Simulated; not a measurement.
## How many bands does the GW gap of CuBiPbS3 (Aikinite) need?

Wanted: a G0W0 gap for CuBiPbS3 (Aikinite) that is converged in bands and cutoff, or an estimate of the limit.

Method: G0W0 on r2SCAN, plane waves, PAW.

In doubt: one-shot GW on d or f shells is unsure, so the values of those runs are not to be relied on.

### Step 1. The starting structure

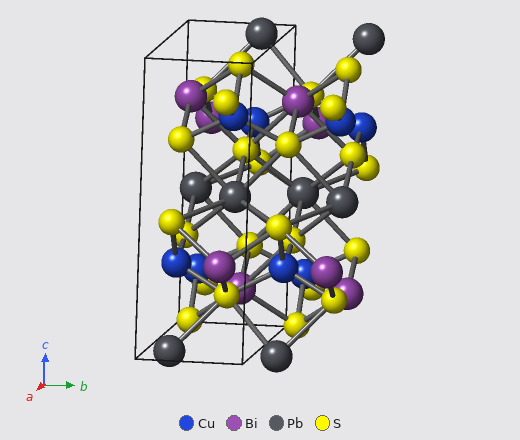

Start, viewed slightly off an axis; copper blue, bismuth purple, lead dark grey, sulfur yellow. 1×2×1 cells are drawn.

The cell and positions come from the Crystallography Open Database and are kept as given unless a step says otherwise. Spin-orbit coupling is left out unless a step names it.

### Step 2. 707 empty bands, screening to 70 eV

Now the one-shot GW correction: screening in the RPA, then the self-energy of the levels asked for. This step takes hard PAW files.

The input, input.yaml:

```yaml
crystal:
  lattice:
    - [11.638, 0.0, 0.0]
    - [0.0, 4.039, 0.0]
    - [0.0, 0.0, 11.319]
  atoms:
    - { symbol: Cu, position: [0.2338, 0.25, 0.2085] }
    - { symbol: Cu, position: [0.2662, 0.75, 0.7085] }
    - { symbol: Cu, position: [0.7338, 0.25, 0.2915] }
    - { symbol: Cu, position: [0.7662, 0.75, 0.7915] }
    - { symbol: Bi, position: [0.0189, 0.25, 0.6827] }
    - { symbol: Bi, position: [0.4811, 0.75, 0.1827] }
    - { symbol: Bi, position: [0.5189, 0.25, 0.8173] }
    - { symbol: Bi, position: [0.9811, 0.75, 0.3173] }
    - { symbol: Pb, position: [0.8329, 0.25, 0.0105] }
    - { symbol: Pb, position: [0.6671, 0.75, 0.5105] }
    - { symbol: Pb, position: [0.3329, 0.25, 0.4895] }
    - { symbol: Pb, position: [0.1671, 0.75, 0.9895] }
    - { symbol: S, position: [0.716, 0.25, 0.6986] }
    - { symbol: S, position: [0.784, 0.75, 0.1986] }
    - { symbol: S, position: [0.216, 0.25, 0.8014] }
    - { symbol: S, position: [0.284, 0.75, 0.3014] }
    - { symbol: S, position: [0.0467, 0.25, 0.14] }
    - { symbol: S, position: [0.4533, 0.75, 0.64] }
    - { symbol: S, position: [0.5467, 0.25, 0.36] }
    - { symbol: S, position: [0.9533, 0.75, 0.86] }
    - { symbol: S, position: [0.3775, 0.25, 0.0559] }
    - { symbol: S, position: [0.1225, 0.75, 0.5559] }
    - { symbol: S, position: [0.8775, 0.25, 0.4441] }
    - { symbol: S, position: [0.6225, 0.75, 0.9441] }
kpoints:
  mp_grid: { grid: [2, 4, 2] }
hamiltonian:
  xc: r2scan
  pseudopotentials: { kind: paw, source: dft }
scf:
  occupations: { method: fixed }
gw:
  n_empty_bands: 707
  ecut_chi: 70.0
  qp_bands: [v4, c4]
  qp_kpoints: band_edges
  screening: { model: contour_deformation }
```

On the command line:

```console
$ dft run input.yaml --threads 16 --pin off --max-ram 82944MiB --backend cuda --events-out ev --progress --plain --runs-dir out --devices 1 --max-vram 78GiB
```

Numbers of over 12 decimals in the logs are rounded to 6 here.

What it wrote:

```text
GPUs: using 1 of 1 available (devices: 1).
Engine: dft, aarch64-unknown-linux-gnu
Pseudopotentials: kind: paw
Pseudopotential: Cu, paw, valence charge 19, recommended cutoff 700 eV (normal), Cu.paw
Pseudopotential: Bi, paw, valence charge 23, recommended cutoff 500 eV (normal), Bi.paw
Pseudopotential: Pb, paw, valence charge 22, recommended cutoff 580 eV (normal), Pb.paw
Pseudopotential: S, paw, valence charge 6, recommended cutoff 510 eV (normal), S.paw
Functional definition: r2SCAN
  parameter k0 = 0.174
  parameter k1 = 0.065
  parameter a1 = 4.9479
  exchange = r2scan_x(k0 = k0, k1 = k1, a1 = a1)
  correlation = r2scan_c
[...]
Crystal: 24 atoms, lattice volume = 532.060 Å³
Basis set: ecut = 700 eV, 22375 PW (Γ), exchange–correlation on 480×160×480 points (64 copies of the dense FFT grid, shifted against one another)
Bands: 197, of which v1, the nominal top of the filled ones, is band 164 counted from 1 (163 counted from 0)
Symmetry: 8 space group operations
Space group: Pnma (ITA 62), of the structure as read, at distance tolerance 8.1e-5 Å
k-points: 12 of 16
Non-local potential: Cu, projectors of the file, l = 0: 3, l = 1: 3, l = 2: 3, l = 3: 1, l = 4: 1
Non-local potential: Bi, projectors of the file, l = 0: 3, l = 1: 3, l = 2: 3, l = 3: 2
Non-local potential: Pb, projectors of the file, l = 0: 3, l = 1: 3, l = 2: 3, l = 3: 2
Non-local potential: S, projectors of the file, l = 0: 2, l = 1: 2, l = 2: 2
PAW form: soft (Blöchl's): semilocal exchange-correlation on the pseudo side does not see the compensation charge
PAW frozen core: Cu, regenerated for the run's functional (the file was generated under x = pbe(κ = 0.804, μ = 0.219515), c = pbe(β = 0.066725))
PAW frozen core: Bi, regenerated for the run's functional (the file was generated under x = pbe(κ = 0.804, μ = 0.219515), c = pbe(β = 0.066725))
PAW frozen core: Pb, regenerated for the run's functional (the file was generated under x = pbe(κ = 0.804, μ = 0.219515), c = pbe(β = 0.066725))
PAW frozen core: S, regenerated for the run's functional (the file was generated under x = pbe(κ = 0.804, μ = 0.219515), c = pbe(β = 0.066725))
PAW one-centre angular grid: Cu, 590 points (default); XC on 160 Gauss nodes
PAW one-centre angular grid: Bi, 590 points (default); XC on 241 of its mesh's 495 points in the sphere
PAW one-centre angular grid: Pb, 590 points (default); XC on 219 of its mesh's 545 points in the sphere
[...]
Initial density: superposition of atomic densities (chi_scale 0.1, normalization cell, long waves kept (reshape's long-wave potential 0.21 eV rms))
Initial wavefunctions: pseudopotential atomic-orbital guess
[...]
Functional: x = r2scan, c = r2scan; τ floored in thin density (d = 2e-4 eV/Å³)
SCF iter   1: F=—  HF=-162973.497312 eV  |F-HF|=—  |Δ(HF+E_count)|=         —  Δρ=4.95e-2  dr2=2.34e1  dr2_τ=3.66e-1  ethr=3.10e-3  ⟨swp⟩=5.0  Hψ=7442  notcnv=0  defer=330
preconditioner: auto → Resta (q_TF=auto, 2.517 Å⁻¹)  ε∞=3.8  [insulator: Δε(μ)=1.536 eV  Ē_g=14.575 eV  n_scr=150 (ndim 8)  ℏωp=24.5 eV  f_vac=0.014  ε∞_Penn≈3.8]
SCF iter   2: F=—  HF=-162969.709075 eV  |F-HF|=—  |Δ(HF+E_count)|=    3.79e0  Δρ=4.50e-2  dr2=7.82e0  dr2_τ=4.57e-1  ethr=3.10e-3  ⟨swp⟩=3.0  Hψ=4723  notcnv=0  defer=350
SCF iter   3: F=—  HF=-162969.161143 eV  |F-HF|=—  |Δ(HF+E_count)|=   5.48e-1  Δρ=2.94e-2  dr2=4.88e0  dr2_τ=1.62e-1  ethr=2.39e-3  ⟨swp⟩=2.0  Hψ=4674  notcnv=0  defer=318
SCF iter   4: F=—  HF=-162968.367500 eV  |F-HF|=—  |Δ(HF+E_count)|=   7.94e-1  Δρ=7.19e-3  dr2=2.99e-1  dr2_τ=1.40e-2  ethr=1.49e-3  ⟨swp⟩=2.0  Hψ=3095  notcnv=0  defer=335
SCF iter   5: F=—  HF=-162968.390198 eV  |F-HF|=—  |Δ(HF+E_count)|=   2.27e-2  Δρ=1.62e-3  dr2=1.99e-2  dr2_τ=3.27e-3  ethr=9.12e-5  ⟨swp⟩=2.3  Hψ=3408  notcnv=0  defer=366
SCF iter   6: F=—  HF=-162968.392273 eV  |F-HF|=—  |Δ(HF+E_count)|=   2.07e-3  Δρ=7.01e-4  dr2=2.81e-3  dr2_τ=1.34e-4  ethr=6.06e-6  ⟨swp⟩=2.2  Hψ=3070  notcnv=0  defer=368
[...]
SCF iter  10: F=—  HF=-162968.392919 eV  |F-HF|=—  |Δ(HF+E_count)|=   1.81e-7  Δρ=4.68e-6  dr2=1.41e-7  dr2_τ=1.63e-8  ethr=7.22e-10  ⟨swp⟩=2.0  Hψ=2884  notcnv=0  defer=317
[...]
SCF 1 converged in 12 iterations: F = -162968.392919 eV  dr2 = 8.56e-10
[...]
SCF converged after 12 iterations
[...]
4   168     11.9453   -10.0239    -3.2092   -13.4893  0.7777    12.2027    12.2015  root
     5   161      9.4014   -33.6993     5.6012   -28.0865  0.6760     9.3898     9.3898  root
     5   162      9.4014   -33.6993     5.6012   -28.0865  0.6760     9.3898     9.3898  root
     5   163      9.4640   -30.9584     4.9378   -26.0163  0.6905     9.4596     9.4596  root
     5   164      9.4640   -30.9584     4.9378   -26.0163  0.6905     9.4596     9.4596  root
     5   165     11.5080   -10.3990    -3.0626   -13.6655  0.7831    11.7125    11.7120  root
     5   166     11.5080   -10.3990    -3.0626   -13.6655  0.7831    11.7125    11.7120  root
     5   167     11.9224   -10.4177    -3.0235   -13.6991  0.7791    12.1814    12.1803  root
     5   168     11.9224   -10.4177    -3.0235   -13.6991  0.7791    12.1814    12.1803  root
     6   161      9.8819   -29.4426     4.3222   -25.1414  0.7049     9.9029     9.9029  root
     6   162      9.8819   -29.4426     4.3222   -25.1414  0.7049     9.9029     9.9029  root
     6   163     10.0587   -29.4089     4.1453   -25.2884  0.7101    10.0835    10.0836  root
     6   164     10.0587   -29.4089     4.1453   -25.2884  0.7101    10.0835    10.0836  root
     6   165     11.5651   -11.3892    -2.8745   -14.4963  0.7785    11.7985    11.7977  root
     6   166     11.5651   -11.3892    -2.8745   -14.4963  0.7785    11.7985    11.7977  root
     6   167     11.5996   -10.6608    -3.0792   -13.9765  0.7806    11.8369    11.8361  root
     6   168     11.5996   -10.6608    -3.0792   -13.9765  0.7806    11.8369    11.8361  root
     7   161      9.9268   -32.2815     4.8035   -27.4979  0.6971     9.9467     9.9467  root
     7   162      9.9268   -32.2815     4.8035   -27.4979  0.6971     9.9467     9.9467  root
     7   163      9.9438   -30.0960     4.4486   -25.6675  0.7039     9.9638     9.9638  root
     7   164      9.9438   -30.0960     4.4486   -25.6675  0.7039     9.9638     9.9638  root
     7   165     11.4416   -11.0811    -2.8673   -14.1747  0.7791    11.6687    11.6679  root
     7   166     11.4416   -11.0811    -2.8673   -14.1747  0.7791    11.6687    11.6679  root
     7   167     12.0946   -10.2812    -3.1561   -13.6803  0.7756    12.3389    12.3377  root
[...]
11   161      9.4228   -33.0017     5.3924   -27.6045  0.6809     9.4181     9.4181  root
    11   162      9.4228   -33.0017     5.3924   -27.6045  0.6809     9.4181     9.4181  root
    11   163      9.4228   -33.0017     5.3924   -27.6045  0.6809     9.4181     9.4181  root
    11   164      9.4228   -33.0017     5.3924   -27.6045  0.6809     9.4181     9.4181  root
    11   165     11.9803   -10.1184    -3.1859   -13.5361  0.7781    12.2130    12.2120  root
    11   166     11.9803   -10.1184    -3.1859   -13.5361  0.7781    12.2130    12.2120  root
    11   167     11.9803   -10.1184    -3.1859   -13.5361  0.7781    12.2130    12.2120  root
    11   168     11.9803   -10.1184    -3.1859   -13.5361  0.7781    12.2130    12.2120  root
```

Wall time 78 s (1 × NVIDIA GB200 (shared by 2 runs) with 16 threads of Arm Neoverse V2, shared host); peak memory 14 GiB; 3.6 min of CPU time.

Numbers from this step:

* bands summed: 871
* RPA ε∞ on this mesh (eigenvalues): 12.06, 13.17, 13.47
* plane waves in the screening matrix: 721
* q-points in the mesh: 16
* G0W0 gap on the mesh: 1.014 eV
* k of the valence top: 0, 0, -0.5
* k of the conduction bottom: 0, 0.25, 0
* starting gap on the mesh: 0.8598 eV
* Z at the valence top: 0.7107
* Z at the conduction bottom: 0.7858
* least direct G0W0 gap on the computed points: 1.118 eV

The gap on the mesh goes from 0.86 eV to 1.01 eV, a correction of +0.15 eV. Between the two edge states, bare exchange in place of the xc potential would open the gap by 7.38 eV, and correlation takes back 7.23 eV.

### Step 3. 1588 empty bands, screening to 120 eV

Another rung: the empty bands reach about as high as the screening cutoff, so the two stay in balance.

input.yaml: that of step 2 with these lines changed.

```diff
@@ -38,4 +38,4 @@
 gw:
-  n_empty_bands: 707
-  ecut_chi: 70.0
+  n_empty_bands: 1588
+  ecut_chi: 120.0
   qp_bands: [v4, c4]
```

What it wrote:

```text
GPUs: using 1 of 1 available (devices: 1).
[...]
Crystal: 24 atoms, lattice volume = 532.060 Å³
Basis set: ecut = 700 eV, 22375 PW (Γ), exchange–correlation on 480×160×480 points (64 copies of the dense FFT grid, shifted against one another)
Bands: 197, of which v1, the nominal top of the filled ones, is band 164 counted from 1 (163 counted from 0)
Symmetry: 8 space group operations
[...]
k-points: 12 of 16
[...]
SCF iter   1: F=—  HF=-162973.497312 eV  |F-HF|=—  |Δ(HF+E_count)|=         —  Δρ=4.95e-2  dr2=2.34e1  dr2_τ=3.66e-1  ethr=3.10e-3  ⟨swp⟩=5.0  Hψ=7442  notcnv=0  defer=330
[...]
SCF iter   6: F=—  HF=-162968.392273 eV  |F-HF|=—  |Δ(HF+E_count)|=   2.07e-3  Δρ=7.01e-4  dr2=2.81e-3  dr2_τ=1.34e-4  ethr=6.06e-6  ⟨swp⟩=2.2  Hψ=3070  notcnv=0  defer=368
[...]
SCF iter  10: F=—  HF=-162968.392919 eV  |F-HF|=—  |Δ(HF+E_count)|=   1.81e-7  Δρ=4.68e-6  dr2=1.41e-7  dr2_τ=1.63e-8  ethr=7.22e-10  ⟨swp⟩=2.0  Hψ=2884  notcnv=0  defer=317
[...]
SCF 1 converged in 12 iterations: F = -162968.392919 eV  dr2 = 8.56e-10
[...]
SCF converged after 12 iterations
[...]
4   168     11.9453   -10.0239    -3.4253   -13.4893  0.7759    11.9855    11.9854  root
     5   161      9.4014   -33.6993     5.6367   -28.0865  0.6725     9.4253     9.4254  root
     5   162      9.4014   -33.6993     5.6367   -28.0865  0.6725     9.4253     9.4254  root
     5   163      9.4640   -30.9584     4.9304   -26.0163  0.6870     9.4523     9.4523  root
     5   164      9.4640   -30.9584     4.9304   -26.0163  0.6870     9.4523     9.4523  root
     5   165     11.5080   -10.3990    -3.2653   -13.6655  0.7812    11.5092    11.5092  root
     5   166     11.5080   -10.3990    -3.2653   -13.6655  0.7812    11.5092    11.5092  root
     5   167     11.9224   -10.4177    -3.2288   -13.6991  0.7774    11.9750    11.9750  root
[...]
11   165     11.9803   -10.1184    -3.3951   -13.5361  0.7761    12.0029    12.0029  root
    11   166     11.9803   -10.1184    -3.3951   -13.5361  0.7761    12.0029    12.0029  root
    11   167     11.9803   -10.1184    -3.3951   -13.5361  0.7761    12.0029    12.0029  root
    11   168     11.9803   -10.1184    -3.3951   -13.5361  0.7761    12.0029    12.0029  root
```

Elapsed: 3.6 min, on 1 × NVIDIA GB200 (shared by 2 runs) with 16 threads; peak memory 21 GiB; 9 min of CPU time.

Numbers from this step:

```
bands summed                                 : 1752
RPA ε∞ on this mesh (eigenvalues)            : 12.04, 13.12, 13.43
plane waves in the screening matrix          : 1587
q-points in the mesh                         : 16
G0W0 gap on the mesh                         : 0.8660 eV
k of the valence top                         : 0, 0, -0.5
k of the conduction bottom                   : 0, 0.25, 0
starting gap on the mesh                     : 0.8598 eV
Z at the valence top                         : 0.7070
Z at the conduction bottom                   : 0.7843
least direct G0W0 gap on the computed points : 0.9555 eV
```

Against the run with 2×4×2 mesh, 707 empty bands, screening to 70 eV, hard PAW files, the gap moves by −0.15 eV.

### Step 4. 2917 empty bands, screening to 180 eV

input.yaml: that of step 3 with these lines changed.

```diff
@@ -38,4 +38,4 @@
 gw:
-  n_empty_bands: 1588
-  ecut_chi: 120.0
+  n_empty_bands: 2917
+  ecut_chi: 180.0
   qp_bands: [v4, c4]
```

What it wrote:

```text
GPUs: using 1 of 1 available (devices: 1).
[...]
Crystal: 24 atoms, lattice volume = 532.060 Å³
Basis set: ecut = 700 eV, 22375 PW (Γ), exchange–correlation on 480×160×480 points (64 copies of the dense FFT grid, shifted against one another)
Bands: 197, of which v1, the nominal top of the filled ones, is band 164 counted from 1 (163 counted from 0)
Symmetry: 8 space group operations
[...]
k-points: 12 of 16
[...]
5   167     11.9224   -10.4177    -3.3251   -13.6991  0.7768    11.8787    11.8787  root
     5   168     11.9224   -10.4177    -3.3251   -13.6991  0.7768    11.8787    11.8787  root
[...]
11   165     11.9803   -10.1184    -3.4974   -13.5361  0.7755    11.9006    11.9005  root
    11   166     11.9803   -10.1184    -3.4974   -13.5361  0.7755    11.9006    11.9005  root
    11   167     11.9803   -10.1184    -3.4974   -13.5361  0.7755    11.9006    11.9005  root
    11   168     11.9803   -10.1184    -3.4974   -13.5361  0.7755    11.9006    11.9005  root
[key lines of the parts left out:]
SCF converged after 12 iterations
```

Elapsed: 8.4 min, on 1 × NVIDIA GB200 (shared by 2 runs) with 16 threads; peak memory 35 GiB.

This step gave:

| Quantity | Value |
| --- | --- |
| bands summed | 3081 |
| RPA ε∞ on this mesh (eigenvalues) | 12.03, 13.11, 13.41 |
| plane waves in the screening matrix | 2953 |
| G0W0 gap on the mesh | 0.8560 eV |
| k of the valence top | 0, 0, -0.5 |
| k of the conduction bottom | 0, 0.25, 0 |
| starting gap on the mesh | 0.8598 eV |
| least direct G0W0 gap on the computed points | 0.9383 eV |

Against the run with 2×4×2 mesh, 1588 empty bands, screening to 120 eV, hard PAW files, the gap moves by −0.010 eV.

(Part 1 of 2 ends here.)

[Paths, hosts, dates, memory and timing lines, banners, echoed tables and standing remarks are left out of the program output.]

[Logs are printed without paths, hosts, clocks, repeated set-up lines and the standing remarks that a program may print on its own settings, such as how far it seeks lower states.]

[Runs of the session that timed out or met a known fault of the program may be left out.]

[Cells called generated may have been cut or substituted from an entry of the Crystallography Open Database or the Materials Project.]

[Hosts, paths, dates, database ids (printed as entryN), source tags and the programs' standing remarks are cut or masked in the printed files.]
